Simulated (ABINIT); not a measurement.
# MgO (P6_3/mmc): G0W0 with ABINIT, start to end, part 2 of 3

Wanted: ground state, empty states, screening and self-energy for MgO (P6_3/mmc).

ABINIT 10.8.3; PBEsol and many-body steps on it, plane waves. Known limits of the many-body steps: not at the basis limit; coarse k mesh.

So far. Step 2 (Ground state): The gap is direct, at Γ.

### Step 3. Bands along the symmetry lines

Level of this step: DFT, PBEsol, plane waves, norm-conserving pseudopotentials (ABINIT).

Levels along a band path, at the cheap level, show where the edges lie and whether the meshes to come will hold them.

run.abi

```
acell 3*1.0 Angstrom
rprim 
  3.486377862706 0.000000000024 0.000000000000
  -1.743188931373 3.019291796283 0.000000000000
  0.000000000000 0.000000000000 4.178041220000
ntypat 2
znucl 12 8
natom 4
typat 1 1 2 2
xred 
  0.666666666667 0.333333333333 0.750000000000
  0.333333333333 0.666666666667 0.250000000000
  0.666666666667 0.333333333333 0.250000000000
  0.333333333333 0.666666666667 0.750000000000
pp_dirpath "pseudos"
pseudos "Mg.upf, O.upf"
ecut 38
iscf -2
irdden 1
kptopt 0
nkpt 75
kpt 
  0.00000000 0.00000000 0.00000000
  0.06250000 0.00000000 0.00000000
  0.12500000 0.00000000 0.00000000
  0.18750000 0.00000000 0.00000000
  0.25000000 0.00000000 0.00000000
  0.31250000 0.00000000 0.00000000
  0.37500000 0.00000000 0.00000000
  0.43750000 0.00000000 0.00000000
  0.50000000 0.00000000 0.00000000
  0.47916667 0.04166667 0.00000000
  0.45833333 0.08333333 0.00000000
  0.43750000 0.12500000 0.00000000
  0.41666666 0.16666666 0.00000000
  0.39583333 0.20833333 0.00000000
  0.37500000 0.25000000 0.00000000
  0.35416666 0.29166666 0.00000000
  0.33333333 0.33333333 0.00000000
  0.29166666 0.29166666 0.00000000
  0.25000000 0.25000000 0.00000000
  0.20833333 0.20833333 0.00000000
  0.16666666 0.16666666 0.00000000
  0.12500000 0.12500000 0.00000000
  0.08333333 0.08333333 0.00000000
  0.04166667 0.04166667 0.00000000
  0.00000000 0.00000000 0.00000000
  0.00000000 0.00000000 0.06250000
  0.00000000 0.00000000 0.12500000
  0.00000000 0.00000000 0.18750000
  0.00000000 0.00000000 0.25000000
  0.00000000 0.00000000 0.31250000
  0.00000000 0.00000000 0.37500000
  0.00000000 0.00000000 0.43750000
  0.00000000 0.00000000 0.50000000
  0.06250000 0.00000000 0.50000000
  0.12500000 0.00000000 0.50000000
  0.18750000 0.00000000 0.50000000
  0.25000000 0.00000000 0.50000000
  0.31250000 0.00000000 0.50000000
  0.37500000 0.00000000 0.50000000
  0.43750000 0.00000000 0.50000000
  0.50000000 0.00000000 0.50000000
  0.47916667 0.04166667 0.50000000
  0.45833333 0.08333333 0.50000000
  0.43750000 0.12500000 0.50000000
  0.41666666 0.16666666 0.50000000
  0.39583333 0.20833333 0.50000000
  0.37500000 0.25000000 0.50000000
  0.35416666 0.29166666 0.50000000
  0.33333333 0.33333333 0.50000000
  0.29166666 0.29166666 0.50000000
  0.25000000 0.25000000 0.50000000
  0.20833333 0.20833333 0.50000000
  0.16666666 0.16666666 0.50000000
  0.12500000 0.12500000 0.50000000
  0.08333333 0.08333333 0.50000000
  0.04166667 0.04166667 0.50000000
  0.00000000 0.00000000 0.50000000
  0.50000000 0.00000000 0.50000000
  0.50000000 0.00000000 0.43750000
  0.50000000 0.00000000 0.37500000
  0.50000000 0.00000000 0.31250000
  0.50000000 0.00000000 0.25000000
  0.50000000 0.00000000 0.18750000
  0.50000000 0.00000000 0.12500000
  0.50000000 0.00000000 0.06250000
  0.50000000 -0.00000000 0.00000000
  0.33333333 0.33333333 0.50000000
  0.33333333 0.33333333 0.43750000
  0.33333333 0.33333333 0.37500000
  0.33333333 0.33333333 0.31250000
  0.33333333 0.33333333 0.25000000
  0.33333333 0.33333333 0.18750000
  0.33333333 0.33333333 0.12500000
  0.33333333 0.33333333 0.06250000
  0.33333333 0.33333333 0.00000000
istwfk *1
nband 27
nbdbuf 6
tolwfr 1e-07
nstep 50
prtwf 0
prtvol 0
indata_prefix "in"
outdata_prefix "out"
tmpdata_prefix "tmp"
```

Started as:

```sh
> OMP_NUM_THREADS=1 mpirun -n 4 abinit run.abi > log
```

Numbers of over 12 decimals in the logs are rounded to 6 here.

Output:

```text
.Version 10.8.3 of ABINIT. v10.8.2 released Aug 2026.

 Symmetries : space group P6_3/m m c (#194); Bravais hP (primitive hexag.)
[... echo of the input left out ...]
== DATASET  1 ==================================================================
-   mpi_nproc: 4, omp_nthreads: 1 (-1 if OMP is not activated)

--- !DatasetInfo
iteration_state: {dtset: 1, }
dimensions: {natom: 4, nkpt: 75, mband: 27, nsppol: 1, nspinor: 1, nspden: 1, mpw: 3346, }
cutoff_energies: {ecut:  38.0, pawecutdg:  -1.0, }
electrons: {nelect:   3.20000000E+01, charge:   0.00000000E+00, occopt:   1.00000000E+00, tsmear:   1.00000000E-02, }

 Real(R)+Recip(G) space primitive vectors, cartesian coordinates (Bohr,Bohr^-1):
 R(1)=  6.5882993  0.0000000  0.0000000  G(1)=  0.1517842  0.0876327  0.0000000
 R(2)= -3.2941497  5.7056346  0.0000000  G(2)=  0.0000000  0.1752653  0.0000000
 R(3)=  0.0000000  0.0000000  7.8953536  G(3)=  0.0000000  0.0000000  0.1266568
 Unit cell volume ucvol=  2.9678973E+02 bohr^3
 Angles (23,13,12)=  9.00000000E+01  9.00000000E+01  1.20000000E+02 degrees

 getcut: wavevector=  0.0000  0.0000  0.0000  ngfft=  40  40  45
         ecut(hartree)=     38.000   => boxcut(ratio)=   2.00828

--- Pseudopotential description ------------------------------------------------
- Mg Generated using ONCVPSP code by D. R. Hamann
- 12.00000  10.00000  180301                  znucl, zion, pspdat
12 -116133 1 -1 1510                          pspcod,pspxc,lmax,lloc,mmax
     nproj     2     2     0
  pspatm : epsatm=    9.18226799
         --- l  ekb(1:nproj) -->
             0    2.230603   -0.826587
             1   -6.503151   -2.501445
 pspatm: atomic psp has been read  and splines computed

- O Generated using ONCVPSP code by D. R. Hamann
-  8.00000   6.00000  180301                  znucl, zion, pspdat
12 -116133 2 -1 936                           pspcod,pspxc,lmax,lloc,mmax
     nproj     2     2     1
  pspatm : epsatm=    6.22910120
         --- l  ekb(1:nproj) -->
             0    6.050032    0.820363
[...]
2   -1.335834
 pspatm: atomic psp has been read  and splines computed

--------------------------------------------------------------------------------

================================================================================
 prteigrs : about to open file out_EIG
 Non-SCF case, kpt    1 (  0.00000  0.00000  0.00000), residuals and eigenvalues=
  2.64E-08  2.71E-08  5.94E-08  5.55E-08  1.06E-08  4.11E-08  6.77E-08  6.76E-08
  2.38E-08  1.15E-08  1.73E-08  5.66E-08  4.42E-08  4.50E-08  7.08E-08  4.14E-08
  2.59E-08  6.04E-08  6.85E-08  3.99E-08  6.38E-09  1.33E-07  1.08E-06  8.61E-08
[...]
-2.5253E+00 -2.5249E+00 -1.3130E+00 -1.3123E+00 -1.3123E+00 -1.3113E+00
 -1.3113E+00 -1.3102E+00 -5.0020E-01 -4.4763E-01 -1.7069E-02  5.3519E-02
  5.3519E-02  8.7886E-02  8.7886E-02  1.1725E-01  2.4016E-01  4.6315E-01
[...]
Non-SCF case, kpt    3 (  0.12500  0.00000  0.00000), residuals and eigenvalues=
[...]
Non-SCF case, kpt   74 (  0.33333  0.33333  0.06250), residuals and eigenvalues=
[...]
Non-SCF case, kpt   75 (  0.33333  0.33333  0.00000), residuals and eigenvalues=
[...]
3.6657E-02  5.0354E-02  5.0354E-02  8.4663E-02  3.8076E-01  4.4461E-01
  5.1302E-01  5.1303E-01  6.1212E-01  6.3505E-01  6.3505E-01  6.9787E-01
[...]
--- !ResultsGS
iteration_state: {dtset: 1, }
comment   : Summary of ground state results
lattice_vectors:
- [  6.5882993,   0.0000000,   0.0000000, ]
- [ -3.2941497,   5.7056346,   0.0000000, ]
- [  0.0000000,   0.0000000,   7.8953536, ]
lattice_lengths: [   6.58830,    6.58830,    7.89535, ]
lattice_angles: [ 90.000,  90.000, 120.000, ] # degrees, (23, 13, 12)
lattice_volume:   2.9678973E+02
convergence: {deltae:  0.000E+00, res2:  0.000E+00, residm:  9.988E-08, diffor:  0.000E+00, }
etotal    :  -1.51813976E+02
entropy   :   0.00000000E+00
fermie    :   1.17245496E-01
cartesian_stress_tensor: null
pressure_GPa: null
xred      :
- [  6.6667E-01,   3.3333E-01,   7.5000E-01, Mg]
- [  3.3333E-01,   6.6667E-01,   2.5000E-01, Mg]
- [  6.6667E-01,   3.3333E-01,   2.5000E-01,  O]
- [  3.3333E-01,   6.6667E-01,   7.5000E-01,  O]
cartesian_forces: null
force_length_stats: {min: null, max: null, mean: null, }

 Integrated electronic density in atomic spheres:
 ------------------------------------------------
 Atom  Sphere_radius  Integrated_density
[...]
================================================================================

 ----iterations are completed or convergence reached----

 Mean square residual over all n,k,spin=   40.167E-09; max=  99.876E-09
 reduced coordinates (array xred) for    4 atoms
[...]
cartesian coordinates (angstrom) at end:
    1      1.743189     1.006431     3.133531
    2     -1.333e-11     2.012861     1.044510
    3      1.743189     1.006431     1.044510
    4     -1.333e-11     2.012861     3.133531
 length scales=  1.889726125908  1.889726125908  1.889726125908 bohr
              =  1.000000000000  1.000000000000  1.000000000000 angstroms
 prteigrs : about to open file out_EIG
 Eigenvalues (hartree) for nkpt=  75  k points:
 kpt#   1, nband= 27, wtk=  1.00000, kpt=  0.0000  0.0000  0.0000 (reduced coord)
[...]
kpt#   2, nband= 27, wtk=  1.00000, kpt=  0.0625  0.0000  0.0000 (reduced coord)
[...]
kpt#   3, nband= 27, wtk=  1.00000, kpt=  0.1250  0.0000  0.0000 (reduced coord)
[...]
kpt#  74, nband= 27, wtk=  1.00000, kpt=  0.3333  0.3333  0.0625 (reduced coord)
[...]
0.70239    0.84696    0.96384
 kpt#  75, nband= 27, wtk=  1.00000, kpt=  0.3333  0.3333  0.0000 (reduced coord)
[...]
-0.46376   -0.46376   -0.01723    0.03666    0.03666    0.05035    0.05035    0.08466
   0.38076    0.44461    0.51302    0.51303    0.61212    0.63505    0.63505    0.69787
   0.69787    0.84785    0.96277

== END DATASET(S) ==============================================================
================================================================================

 -outvars: echo values of variables after computation  --------
            nband          27
             nkpt          75
          spgroup         194
 [... the other variables as echoed above ...]

 Calculation completed.
```

It took 20 s on 4 MPI ranks of Arm Neoverse V2, shared host; peak memory 0.35 GiB.

This step gave:

```yaml
gap: 3.345 eV
k_of_the_valence_top: 0, 0, 0
k_of_the_conduction_bottom: 0, 0, 0
least_direct_gap: 3.345 eV
```

The gap is 3.345 eV, as in the run before at this level.

Electronic bands along the path, in eV, zero at the top of the highest filled band:

| point | band 13 | band 14 | band 15 | band 16 | band 17 | band 18 | band 19 | band 20 |
| --- | --- | --- | --- | --- | --- | --- | --- | --- |
| Γ | -1.73 | -0.80 | -0.80 | 0.00 | 3.34 | 9.41 | 12.10 | 12.45 |
| M | -2.35 | -1.97 | -1.30 | -0.52 | 6.87 | 9.03 | 9.74 | 12.06 |
| K | -2.19 | -1.82 | -1.82 | -0.89 | 7.17 | 8.91 | 10.77 | 10.77 |
| Γ | -1.73 | -0.80 | -0.80 | 0.00 | 3.34 | 9.41 | 12.10 | 12.45 |
| A | -1.28 | -1.28 | -1.28 | -1.28 | 6.38 | 6.38 | 12.81 | 12.81 |
| L | -1.54 | -1.54 | -0.82 | -0.82 | 7.20 | 7.20 | 11.89 | 11.89 |
| H | -2.50 | -2.50 | -0.37 | -0.37 | 8.03 | 8.03 | 10.79 | 10.79 |
| A | -1.28 | -1.28 | -1.28 | -1.28 | 6.38 | 6.38 | 12.81 | 12.81 |
| jump to L | -1.54 | -1.54 | -0.82 | -0.82 | 7.20 | 7.20 | 11.89 | 11.89 |
| M | -2.35 | -1.97 | -1.30 | -0.52 | 6.87 | 9.03 | 9.74 | 12.06 |
| jump to H | -2.50 | -2.50 | -0.37 | -0.37 | 8.03 | 8.03 | 10.79 | 10.79 |
| K | -2.19 | -1.82 | -1.82 | -0.89 | 7.17 | 8.91 | 10.77 | 10.77 |

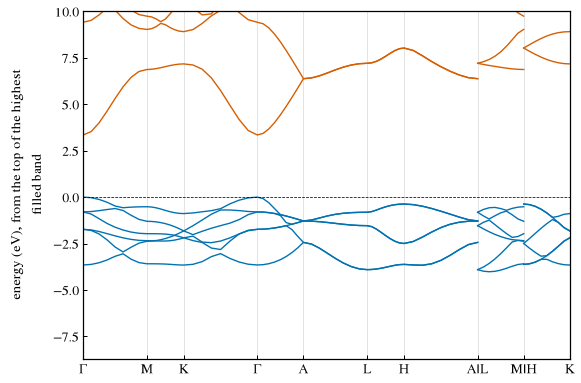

Electronic bands along the path; lines of filled and empty bands in two colours.

### Step 4. Empty states on the mesh, 3×3×4 mesh, 1140 bands

The sums over transitions need many empty states on a uniform mesh; this step solves for them.

run.abi

```
acell 3*1.0 Angstrom
rprim 
  3.486377862706 0.000000000024 0.000000000000
  -1.743188931373 3.019291796283 0.000000000000
  0.000000000000 0.000000000000 4.178041220000
ntypat 2
znucl 12 8
natom 4
typat 1 1 2 2
xred 
  0.666666666667 0.333333333333 0.750000000000
  0.333333333333 0.666666666667 0.250000000000
  0.666666666667 0.333333333333 0.250000000000
  0.333333333333 0.666666666667 0.750000000000
pp_dirpath "pseudos"
pseudos "Mg.upf, O.upf"
ecut 38
ngkpt 3 3 4
nshiftk 1
shiftk 0 0 0
kptopt 1
chksymbreak 0
irdden 1
istwfk *1
nband 1140
prtvol 0
optdriver 6
gwr_task "HDIAGO"
paral_kgb 0
occopt 1
indata_prefix "in"
outdata_prefix "out"
tmpdata_prefix "tmp"
```

Output:

```text
[banner, memory and clock lines left out]
.Version 10.8.3 of ABINIT. v10.8.2 released Aug 2026.

 Symmetries : space group P6_3/m m c (#194); Bravais hP (primitive hexag.)
[... echo of the input left out ...]
== DATASET  1 ==================================================================
-   mpi_nproc: 4, omp_nthreads: 1 (-1 if OMP is not activated)

--- !DatasetInfo
iteration_state: {dtset: 1, }
dimensions: {natom: 4, nkpt: 9, mband: 1140, nsppol: 1, nspinor: 1, nspden: 1, mpw: 3333, }
cutoff_energies: {ecut:  38.0, pawecutdg:  -1.0, }
electrons: {nelect:   3.20000000E+01, charge:   0.00000000E+00, occopt:   1.00000000E+00, tsmear:   1.00000000E-02, }

.Using double precision arithmetic; gwpc =  8

- Reading GS density from: in_DEN

--- Pseudopotential description ------------------------------------------------
- Mg Generated using ONCVPSP code by D. R. Hamann
- 12.00000  10.00000  180301                  znucl, zion, pspdat
12 -116133 1 -1 1510                          pspcod,pspxc,lmax,lloc,mmax
     nproj     2     2     0
  pspatm : epsatm=    9.18226799
         --- l  ekb(1:nproj) -->
             0    2.230603   -0.826587
             1   -6.503151   -2.501445
 pspatm: atomic psp has been read  and splines computed

- O Generated using ONCVPSP code by D. R. Hamann
-  8.00000   6.00000  180301                  znucl, zion, pspdat
12 -116133 2 -1 936                           pspcod,pspxc,lmax,lloc,mmax
     nproj     2     2     1
  pspatm : epsatm=    6.22910120
         --- l  ekb(1:nproj) -->
             0    6.050032    0.820363
             1   -4.739617   -1.153841
             2   -1.335834
 pspatm: atomic psp has been read  and splines computed

   9.86327628E+02                                ecore*ucvol(ha*bohr**3)

 Total charge density [el/Bohr^3]
)     Maximum=    3.3846E+00  at reduced coord.    0.7000    0.3750    0.7111
)     Minimum=    3.4693E-03  at reduced coord.    0.0000    0.0000    0.0000
   Integrated=    3.2000E+01

 === KS gaps after direct diagonalization ===
 Direct band gap semiconductor
 Fundamental gap:     3.345 (eV)
   VBM:     3.190 (eV) at k: [ 0.0000E+00,  0.0000E+00,  0.0000E+00]
   CBM:     6.535 (eV) at k: [ 0.0000E+00,  0.0000E+00,  0.0000E+00]
 Direct gap:         3.345 (eV) at k: [ 0.0000E+00,  0.0000E+00,  0.0000E+00]

== END DATASET(S) ==============================================================

 -outvars: echo values of variables after computation  --------
           etotal      0.0000000000E+00
            nband        1140
             nkpt           9
          spgroup         194
 [... the other variables as echoed above ...]

 Calculation completed.
```

Wall time 96 s (4 MPI ranks); peak memory 2.8 GiB; 6.4 min of CPU time.

This step gave:

* gap: 3.345 eV
* k of the valence top: 0, 0, 0
* k of the conduction bottom: 0, 0, 0
* least direct gap: 3.345 eV
* k points computed: 9
* lowest point of the top converged band, above the valence top: 488.1025 eV

On this mesh the gap is 3.345 eV.

### Step 5. Screening, 3×3×4 mesh, 785 bands, screening to 466.9 eV

The RPA dielectric matrix is built and inverted for each q.

This step: RPA screening on PBEsol, plane waves, norm-conserving pseudopotentials.

Edit run.abi of step 4 so:

```diff
@@ -22,10 +22,11 @@
 chksymbreak 0
-irdden 1
 istwfk *1
-nband 1140
-prtvol 0
-optdriver 6
-gwr_task "HDIAGO"
-paral_kgb 0
 occopt 1
+irdwfk 1
+optdriver 3
+nband 785
+ecuteps 17.16
+inclvkb 2
+awtr 1
+symchi 1
 indata_prefix "in"
```

Output:

```text
.Version 10.8.3 of ABINIT. v10.8.2 released Aug 2026.

 Symmetries : space group P6_3/m m c (#194); Bravais hP (primitive hexag.)
[... echo of the input left out ...]
== DATASET  1 ==================================================================
-   mpi_nproc: 4, omp_nthreads: 1 (-1 if OMP is not activated)

--- !DatasetInfo
iteration_state: {dtset: 1, }
dimensions: {natom: 4, nkpt: 9, mband: 785, nsppol: 1, nspinor: 1, nspden: 1, mpw: 3333, }
cutoff_energies: {ecut:  38.0, pawecutdg:  -1.0, }
electrons: {nelect:   3.20000000E+01, charge:   0.00000000E+00, occopt:   1.00000000E+00, tsmear:   1.00000000E-02, }

 SCREENING: Calculation of the susceptibility and dielectric matrices

 Based on a program developped by R.W. Godby, V. Olevano, G. Onida, and L. Reining.
 Incorporated in ABINIT by V. Olevano, G.-M. Rignanese, and M. Torrent.
.Using double precision arithmetic ; gwpc =  8

[... cell and pseudopotentials left out ...]
--------------------------------------------------------------------------------

 ==== K-mesh for the wavefunctions ====
 Number of points in the irreducible wedge :     9
[... list of points left out ...]
 Together with 24 symmetry operations and time-reversal symmetry
 yields    36 points in the full Brillouin Zone.

 ==== Q-mesh for the screening function ====
 Number of points in the irreducible wedge :     9
[... list of points left out ...]
 Together with 24 symmetry operations and time-reversal symmetry
 yields    36 points in the full Brillouin Zone.

 setmesh: FFT mesh size selected  =    27x   27x   40
          total number of points  =        29160

 vcoul_init : cutoff-mode = AUXILIARY_FUNCTION
 q-points for optical limit:   1
     1)      0.000010    0.000020    0.000030

- screening: taking advantage of time-reversal symmetry
- Maximum band index for partially occupied states nbvw = 16
- Remaining bands to be divided among processors   nbcw = 769
- Number of bands treated by each node ~192

 Number of electrons calculated from density =   32.0000; Expected =   32.0000
 average of density, n =  0.107820
 r_s =    1.3034
 omega_plasma =   31.6742 [eV]

 calculating chi0 at frequencies [eV] :
  1    0.000000E+00    0.000000E+00
  2    0.000000E+00    3.167424E+01

--------------------------------------------------------------------------------
  q-point number  1        q = ( 0.000000, 0.000000, 0.000000) [r.l.u.]
--------------------------------------------------------------------------------
[... chi0 elements left out ...]
 For q-point:  0.000010 0.000020 0.000030
  dielectric constant =   2.9825
  dielectric constant without local fields =   3.2338

  Average fulfillment of the sum rule on Im[epsilon] for q-point    1 :    102.66  [%]
[... wings left out ...]
  q-point number  2        q = ( 0.333333, 0.000000, 0.000000) [r.l.u.]
--------------------------------------------------------------------------------
[... chi0 elements left out ...]
  Average fulfillment of the sum rule on Im[epsilon] for q-point    2 :    105.38  [%]

 [... 7 further q-points ...]
```

The job ended after 19 min (4 MPI ranks; peak memory 4.3 GiB).

This step gave:

| Quantity | Value |
| --- | --- |
| ε∞ with local fields, on this mesh, along the program's q direction | 2.982 |
| the same without local fields | 3.234 |
| plasma frequency | 31.67 eV |
| plane waves in the screening matrix | 999 |

Local fields lower ε∞ by 8 %. On a Γ-centred mesh this coarse the value itself is usually too large, while a short band sum pulls it down.

(Continued in part 3 of 3.)

[Paths, hosts, dates, memory and timing lines, banners, echoed tables and standing remarks are left out of the program output.]

[Logs are printed without paths, hosts, clocks, repeated set-up lines and the standing remarks that a program may print on its own settings, such as how far it seeks lower states.]

[Runs of the session that timed out or met a known fault of the program may be left out.]

[Hosts, paths, dates, database ids (printed as entryN), source tags and the programs' standing remarks are cut or masked in the printed files.]

[G0W0 gaps are taken among the corrected bands and points alone; a level outside them can change the order at an edge.]

[Where the unnamed code stands beside ABINIT at settings called matched, ABINIT's density can come from a denser mesh and the files from another edition; pairs whose starting gaps differed by over 0.03 eV were left out, so agreement reads better than it is.]
